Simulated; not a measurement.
# C2H5Si2 (charge +1): geometry relaxation (part 1 of 2)

The run: geometry relaxation of C2H5Si2, charge +1. Method and program: RKS PBE-D4/def2-SVP.

Figures and captions count atoms from 1; the log counts them from 0 in places.

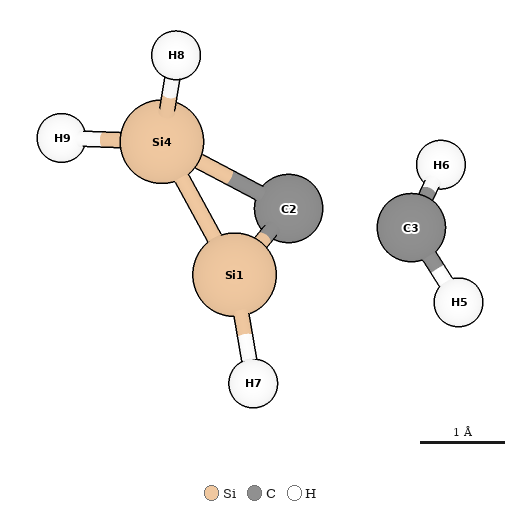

The starting structure (ball-and-stick view, seen at a tilt; atoms are numbered from 1 in the order of the input).

## Input file
```yaml
crystal:
  periodic: [false, false, false]
  atoms:
    - {symbol: Si, position_ang: [0.719029, -1.022378, -0.073377]}
    - {symbol: C, position_ang: [-0.014212, 0.117998, -0.073533]}
    - {symbol: C, position_ang: [-0.026060, 1.528173, -1.137626]}
    - {symbol: Si, position_ang: [-0.461748, -1.008527, 1.319963]}
    - {symbol: H, position_ang: [0.630227, 1.598279, -1.967068]}
    - {symbol: H, position_ang: [-0.689323, 2.338122, -0.971303]}
    - {symbol: H, position_ang: [1.748952, -1.544428, -0.899890]}
    - {symbol: H, position_ang: [0.036516, -0.677964, 2.664650]}
    - {symbol: H, position_ang: [-1.700077, -1.795211, 1.204321]}
basis:
  gaussian: {orbitals: def2-SVP}
total_charge: 1
hamiltonian: {xc: pbe, dispersion: d4}
relax: {f_tol: 0.03, max_steps: 250}
```

Command:
```bash
dft run in.yaml --threads 2 --pin off --events-out ev --progress --plain --max-ram 4352MiB
```

## Log
```
Functional definition: PBE
  name "PBE"
  cite "Perdew, Burke & Ernzerhof, Phys. Rev. Lett. 77, 3865 (1996) doi:10.1103/PhysRevLett.77.3865"
  parent pbe
  parameter kappa = 0.804
  parameter beta = 0.06672455060314922
  exchange = pbe_x(kappa = kappa, mu = beta*pi^2/3)
  correlation = pbe_c(beta = beta)
998 factors; their error is unknown
mean field evaluation 1: about -17852.5187 eV, gradient 8.9e1 eV
mean field evaluation 2: about -17769.5189 eV, gradient 1.4e2 eV
mean field evaluation 4: about -17842.9400 eV, gradient 8.1e1 eV
mean field evaluation 8: about -17873.5197 eV, gradient 5.1e-1 eV
mean field evaluation 16: about -17873.4416 eV, gradient 2.1e-3 eV
mean field -17873.44162144 eV, -656.8368645341 hartree, gradient 1.4e-5 eV, S^2 0.000000; 1 other end points of the search recorded, 0 dependent functions left out
the calculation of the forces begins
reference -17873.44165598 eV, -656.8368658035 hartree; 22, 22 occupied and 67, 67 virtual orbitals, 998 factors
relax step   1: F+E_penalty+E_count = -17873.63703279 eV  Δ(F+E_penalty+E_count) = +0.000e0 eV  max|allowed force component| = 3.005e1 eV/Å  Δτ_max = 0.0000 Å  (46 SCF iters, accepted)
these checks for a lower state are left out or cut short: starts, cluster_reference, orbital_swaps, neighbouring_geometries, increment
998 factors; their error is unknown
mean field evaluation 32: about -17880.1536 eV, gradient 8.1e-4 eV
mean field -17880.15357601 eV, -657.0835243148 hartree, gradient 1.8e-5 eV, S^2 0.000000; 0 other end points of the search recorded, 0 dependent functions left out
[... from here on the field's lines of each further geometry are left out, up to the last ...]
relax step   2: F+E_penalty+E_count = -17880.34946393 eV  Δ(F+E_penalty+E_count) = -6.712e0 eV  max|allowed force component| = 1.375e1 eV/Å  Δτ_max = 0.1925 Å  (36 SCF iters, accepted)
relax step   3: F+E_penalty+E_count = -17881.42731331 eV  Δ(F+E_penalty+E_count) = -1.078e0 eV  max|allowed force component| = 1.108e1 eV/Å  Δτ_max = 0.1947 Å  (35 SCF iters, accepted)
relax step   4: F+E_penalty+E_count = -17882.66741021 eV  Δ(F+E_penalty+E_count) = -1.240e0 eV  max|allowed force component| = 1.175e0 eV/Å  Δτ_max = 0.1594 Å  (36 SCF iters, accepted)
relax step   5: F+E_penalty+E_count = -17882.65850710 eV  Δ(F+E_penalty+E_count) = +8.903e-3 eV  max|allowed force component| = 8.801e-1 eV/Å  Δτ_max = 0.1995 Å  (36 SCF iters, rejected (line search))
relax step   6: F+E_penalty+E_count = -17882.77666190 eV  Δ(F+E_penalty+E_count) = -1.093e-1 eV  max|allowed force component| = 1.970e-1 eV/Å  Δτ_max = 0.0984 Å  (29 SCF iters, accepted)
relax step   7: F+E_penalty+E_count = -17882.78473099 eV  Δ(F+E_penalty+E_count) = -8.069e-3 eV  max|allowed force component| = 1.467e-1 eV/Å  Δτ_max = 0.1000 Å  (29 SCF iters, accepted)
relax step   8: F+E_penalty+E_count = -17882.78642280 eV  Δ(F+E_penalty+E_count) = -1.692e-3 eV  max|allowed force component| = 1.431e-1 eV/Å  Δτ_max = 0.0544 Å  (29 SCF iters, accepted)
relax step   9: F+E_penalty+E_count = -17882.78866651 eV  Δ(F+E_penalty+E_count) = -2.244e-3 eV  max|allowed force component| = 1.361e-1 eV/Å  Δτ_max = 0.0394 Å  (29 SCF iters, accepted)
relax step  10: F+E_penalty+E_count = -17882.79035263 eV  Δ(F+E_penalty+E_count) = -1.686e-3 eV  max|allowed force component| = 5.309e-1 eV/Å  Δτ_max = 0.1951 Å  (35 SCF iters, accepted)
relax step  11: F+E_penalty+E_count = -17882.80000472 eV  Δ(F+E_penalty+E_count) = -9.652e-3 eV  max|allowed force component| = 4.604e-1 eV/Å  Δτ_max = 0.0376 Å  (32 SCF iters, accepted)
relax step  12: F+E_penalty+E_count = -17882.79225109 eV  Δ(F+E_penalty+E_count) = +7.754e-3 eV  max|allowed force component| = 2.096e-1 eV/Å  Δτ_max = 0.1794 Å  (31 SCF iters, rejected (line search))
relax step  13: F+E_penalty+E_count = -17882.81531582 eV  Δ(F+E_penalty+E_count) = -1.531e-2 eV  max|allowed force component| = 1.978e-1 eV/Å  Δτ_max = 0.0875 Å  (29 SCF iters, accepted)
relax step  14: F+E_penalty+E_count = -17882.82217406 eV  Δ(F+E_penalty+E_count) = -6.858e-3 eV  max|allowed force component| = 1.276e-1 eV/Å  Δτ_max = 0.1000 Å  (29 SCF iters, accepted)
relax step  15: F+E_penalty+E_count = -17882.82467736 eV  Δ(F+E_penalty+E_count) = -2.503e-3 eV  max|allowed force component| = 3.297e-1 eV/Å  Δτ_max = 0.0837 Å  (29 SCF iters, accepted)
relax step  16: F+E_penalty+E_count = -17882.83233050 eV  Δ(F+E_penalty+E_count) = -7.653e-3 eV  max|allowed force component| = 2.219e-1 eV/Å  Δτ_max = 0.0430 Å  (30 SCF iters, accepted)
relax step  17: F+E_penalty+E_count = -17882.83530331 eV  Δ(F+E_penalty+E_count) = -2.973e-3 eV  max|allowed force component| = 9.334e-2 eV/Å  Δτ_max = 0.0160 Å  (32 SCF iters, accepted)
relax step  18: F+E_penalty+E_count = -17882.82893272 eV  Δ(F+E_penalty+E_count) = +6.371e-3 eV  max|allowed force component| = 2.030e-1 eV/Å  Δτ_max = 0.0570 Å  (29 SCF iters, rejected (line search))
relax step  19: F+E_penalty+E_count = -17882.83802755 eV  Δ(F+E_penalty+E_count) = -2.724e-3 eV  max|allowed force component| = 5.184e-2 eV/Å  Δτ_max = 0.0280 Å  (30 SCF iters, accepted)
relax step  20: F+E_penalty+E_count = -17882.84089746 eV  Δ(F+E_penalty+E_count) = -2.870e-3 eV  max|allowed force component| = 8.699e-2 eV/Å  Δτ_max = 0.0724 Å  (29 SCF iters, accepted)
relax step  21: F+E_penalty+E_count = -17882.82492626 eV  Δ(F+E_penalty+E_count) = +1.597e-2 eV  max|allowed force component| = 2.378e-1 eV/Å  Δτ_max = 0.1059 Å  (30 SCF iters, rejected (line search))
relax step  22: F+E_penalty+E_count = -17882.84508548 eV  Δ(F+E_penalty+E_count) = -4.188e-3 eV  max|allowed force component| = 3.673e-2 eV/Å  Δτ_max = 0.0506 Å  (29 SCF iters, accepted)
relax step  23: F+E_penalty+E_count = -17882.84695689 eV  Δ(F+E_penalty+E_count) = -1.871e-3 eV  max|allowed force component| = 1.177e-1 eV/Å  Δτ_max = 0.0731 Å  (29 SCF iters, accepted)
relax step  24: F+E_penalty+E_count = -17882.84650779 eV  Δ(F+E_penalty+E_count) = +4.491e-4 eV  max|allowed force component| = 1.808e-1 eV/Å  Δτ_max = 0.0666 Å  (29 SCF iters, rejected (line search))
relax step  25: F+E_penalty+E_count = -17882.84852358 eV  Δ(F+E_penalty+E_count) = -1.567e-3 eV  max|allowed force component| = 8.327e-2 eV/Å  Δτ_max = 0.0332 Å  (31 SCF iters, accepted)
relax step  26: F+E_penalty+E_count = -17882.84804271 eV  Δ(F+E_penalty+E_count) = +4.809e-4 eV  max|allowed force component| = 8.136e-2 eV/Å  Δτ_max = 0.0563 Å  (29 SCF iters, rejected (line search))
the calculation of the forces begins
reference -17882.65411694 eV, -657.1754174992 hartree; 22, 22 occupied and 67, 67 virtual orbitals, 998 factors
relax step  27: F+E_penalty+E_count = -17882.84943921 eV  Δ(F+E_penalty+E_count) = -9.156e-4 eV  max|allowed force component| = 1.846e-2 eV/Å  Δτ_max = 0.0274 Å  (30 SCF iters, accepted)
998 factors; their error is unknown
mean field evaluation 224: about -17882.7340 eV, gradient 1.0e-1 eV
```

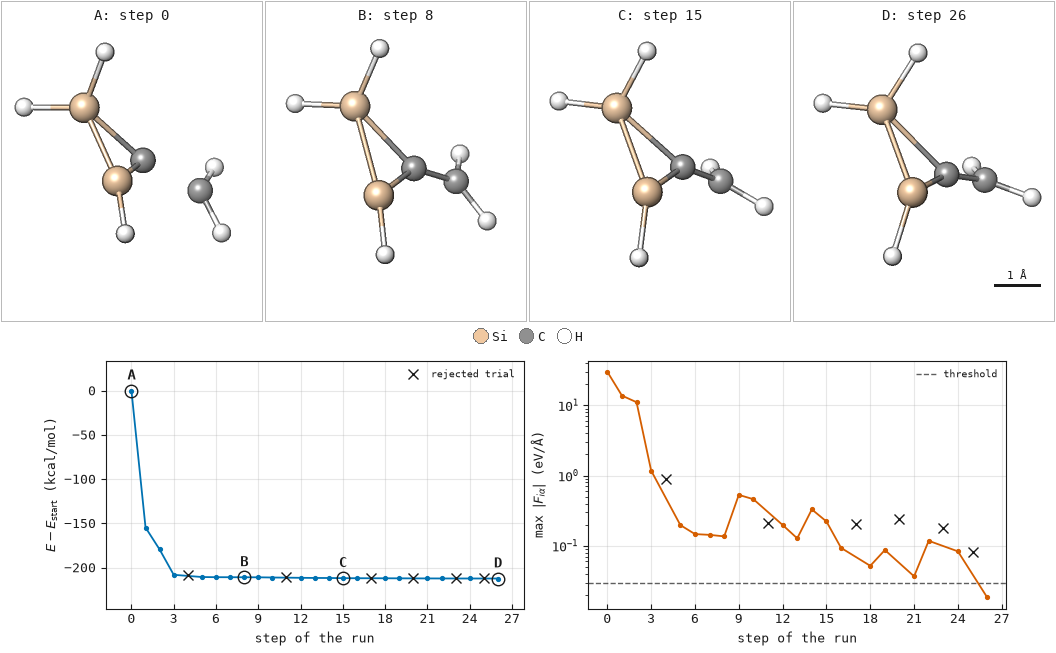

Frames of the relaxation (ball-and-stick view, seen at a tilt) above the curves, on which the letters mark them (the first geometry is step 0 here and step 1 in the log).

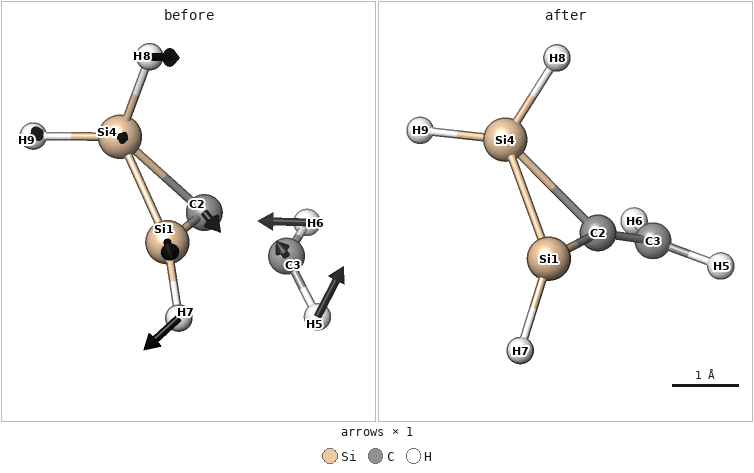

Before (left) and after (right) the relaxation, at one scale (ball-and-stick view, seen at a tilt). The black arrows give the displacements, at true length. Over 26 geometry steps the energy falls by 212.4 kcal/mol. The largest force component goes from 30 to 0.018 eV/Å. The line search rejected the trial steps at points 4, 11, 17, 20, 23, 25 (counted from 0) and went back. The atom that moves furthest after the best rigid fit is H5 (0.87 Å). By element the largest moves are H 0.87 Å, Si 0.61 Å, C 0.42 Å. Distances before and after: Si1–C2 1.356 → 1.791 Å, Si1–Si4 1.826 → 2.254 Å, C2–C3 1.767 → 1.344 Å, C2–Si4 1.847 → 2.044 Å. Among the angles that change: Si4–Si1–H7 156.3° → 141.4°, C2–Si4–H8 118.1° → 104.5°, C2–Si1–H7 134.5° → 121.9°. (Atoms are counted from 1 in the order of the input.)

```
mean field -17882.65408132 eV, -657.1754161901 hartree, gradient 1.1e-5 eV, S^2 0.000000; 1 other end points of the search recorded, 0 dependent functions left out
the calculation of the forces begins
reference -17882.65411694 eV, -657.1754174992 hartree; 22, 22 occupied and 67, 67 virtual orbitals, 998 factors
Total energy: -17882.84947483 eV, -657.1825967694 hartree
Atom 0 at     1.273390    -1.276586    -0.137446 Å, force     0.014539    -0.000841    -0.002309 eV/Å
Atom 1 at     0.291059     0.206500    -0.341482 Å, force     0.000305    -0.012210     0.000179 eV/Å
Atom 2 at    -0.084373     1.390184    -0.856412 Å, force    -0.003966     0.018465    -0.013702 eV/Å
Atom 3 at    -0.476206    -0.862816     1.222823 Å, force    -0.007650     0.015514     0.004461 eV/Å
Atom 4 at     0.663079     2.112891    -1.240194 Å, force    -0.000456    -0.004337     0.008073 eV/Å
Atom 5 at    -1.143765     1.709998    -0.895859 Å, force     0.001007    -0.002938     0.001249 eV/Å
Atom 6 at     1.675424    -2.132692    -1.308586 Å, force    -0.006959     0.000557     0.005538 eV/Å
Atom 7 at    -0.162723    -0.038359     2.428490 Å, force     0.000734    -0.011663    -0.006253 eV/Å
Atom 8 at    -1.792579    -1.575055     1.194804 Å, force     0.002444    -0.002547     0.002763 eV/Å
Dipole moment:     0.046127     0.056695    -0.104330 e Å
```

## Trajectory as extended XYZ (Å, eV, eV/Å), 27 frames, from step=1 to step=27
```
9
Properties=species:S:1:pos:R:3:forces:R:3 step=1 energy=-17873.63703
Si    0.7190   -1.0224   -0.0734   23.3561 -25.0718  -8.5984
C    -0.0142    0.1180   -0.0735  -15.6079  30.0482  -4.4132
C    -0.0261    1.5282   -1.1376   -0.7826  -5.4903   5.1292
Si   -0.4617   -1.0085    1.3200   -7.6566   0.1691   8.9708
H     0.6302    1.5983   -1.9671    1.3147  -0.3509  -1.2882
H    -0.6893    2.3381   -0.9713   -1.2087   1.2818   0.4489
H     1.7490   -1.5444   -0.8999    1.2895  -0.7883  -0.9330
H     0.0365   -0.6780    2.6646   -0.0781   0.2784   0.5724
H    -1.7001   -1.7952    1.2043   -0.6264  -0.0761   0.1115
9
Properties=species:S:1:pos:R:3:forces:R:3 step=2 energy=-17880.34946
Si    0.8395   -1.0595   -0.1882    8.3143 -10.2857  -2.0206
C    -0.0035    0.2100   -0.1560   -6.4771  13.7525  -2.8031
C    -0.0638    1.4570   -1.0374   -0.0297  -3.8107   2.9402
Si   -0.5333   -0.9175    1.3353   -2.0484   0.2058   2.2734
H     0.6262    1.5098   -1.8950    0.1248  -0.0805  -0.0838
H    -0.7336    2.3111   -0.8985   -0.3555   0.2121   0.2613
H     1.8875   -1.6040   -1.0194    0.8369  -0.4012  -0.6907
H    -0.0128   -0.6232    2.6985   -0.0899   0.2635   0.1389
H    -1.7629   -1.7494    1.2268   -0.2754   0.1442  -0.0156
9
Properties=species:S:1:pos:R:3:forces:R:3 step=3 energy=-17881.42731
Si    0.9284   -1.0880   -0.2714    2.4671  -3.6606  -0.1300
C    -0.0018    0.3162   -0.2384   -0.8087  -7.9196   7.0393
C    -0.0859    1.3151   -0.9058   -0.9915  11.0782  -7.2777
Si   -0.5755   -0.8079    1.3014   -0.5607   0.1328   0.5621
H     0.5902    1.4285   -1.7891   -0.2729   0.2579   0.1115
H    -0.7640    2.1849   -0.7647   -0.0252  -0.1210   0.1034
H     2.0020   -1.6516   -1.1195    0.3633  -0.0911  -0.3654
H    -0.0421   -0.5136    2.6691   -0.0822   0.1638  -0.0195
H    -1.8080   -1.6497    1.1845   -0.0893   0.1598  -0.0236
9
Properties=species:S:1:pos:R:3:forces:R:3 step=4 energy=-17882.66741
Si    1.0169   -1.2205   -0.2752    0.9132  -1.1746  -0.1839
C     0.0260    0.2341   -0.2064   -0.3957   0.6370  -0.0039
C    -0.1089    1.3852   -0.9262   -0.1168   0.3696  -0.1910
Si   -0.5309   -0.8825    1.3053   -0.5898   0.4819   0.3279
H     0.5303    1.5569   -1.8178   -0.0501  -0.0353   0.1046
H    -0.8225    2.2092   -0.7184   -0.0288  -0.1941   0.1982
H     2.1022   -1.7566   -1.1593    0.0986  -0.0259  -0.0996
H    -0.0995   -0.4268    2.6763   -0.0290  -0.1035  -0.1714
H    -1.8704   -1.5650    1.1878    0.1983   0.0449   0.0191
9
Properties=species:S:1:pos:R:3:forces:R:3 step=5 energy=-17882.65851 accepted=F
Si    1.1609   -1.2892   -0.2466   -0.8801  -0.3285   0.7339
C     0.0706    0.1755   -0.2193    0.3342   0.8794  -0.8545
C    -0.1223    1.3508   -0.8944   -0.1166  -0.0515   0.0594
Si   -0.6360   -0.7146    1.2821    0.8360  -0.6931  -0.1678
H     0.4843    1.6137   -1.7808    0.0718  -0.0102   0.0531
H    -0.8889    2.0986   -0.6044    0.0124  -0.1335   0.0049
H     2.1622   -1.8343   -1.2381    0.0206   0.2382  -0.0637
H    -0.0863   -0.3882    2.6216   -0.1011   0.1519   0.1995
H    -1.9012   -1.4783    1.1460   -0.1772  -0.0527   0.0351
9
Properties=species:S:1:pos:R:3:forces:R:3 step=6 energy=-17882.77666
Si    1.0635   -1.2957   -0.2622    0.0227  -0.1578   0.1209
C     0.0589    0.2118   -0.2306    0.0230   0.0916  -0.1111
C    -0.1183    1.3753   -0.9228    0.0112   0.1970   0.0440
Si   -0.5667   -0.8034    1.2930   -0.0113   0.0618  -0.1148
H     0.5222    1.6135   -1.7963   -0.0884  -0.0444   0.0473
H    -0.8663    2.1504   -0.6527    0.0332  -0.1725   0.0300
H     2.1338   -1.7953   -1.1998   -0.0040   0.0108  -0.0150
H    -0.1149   -0.3903    2.6582    0.0045   0.0096  -0.0130
H    -1.8689   -1.5322    1.1795    0.0091   0.0038   0.0116
9
Properties=species:S:1:pos:R:3:forces:R:3 step=7 energy=-17882.78473
Si    1.1115   -1.3109   -0.2293    0.0185  -0.1467  -0.1083
C     0.1158    0.2016   -0.2582   -0.1284   0.1034   0.0772
C    -0.1153    1.3804   -0.9041    0.0326  -0.0217  -0.0682
Si   -0.5593   -0.7813    1.2651    0.0687   0.0601   0.0196
H     0.4846    1.6809   -1.7835    0.0444   0.0258   0.0404
H    -0.9048    2.0866   -0.5860   -0.0328  -0.0317  -0.0133
H     2.1105   -1.8817   -1.2110   -0.0037   0.0357   0.0564
H    -0.1439   -0.3252    2.6277    0.0108  -0.0083   0.0026
H    -1.8557   -1.5165    1.1455   -0.0100  -0.0165  -0.0065
```

Run time: the run behind this (9 atoms in its input) took 33 s on 2 threads of Arm Neoverse V2. The host was shared, so the time is rough. The program was a development build.
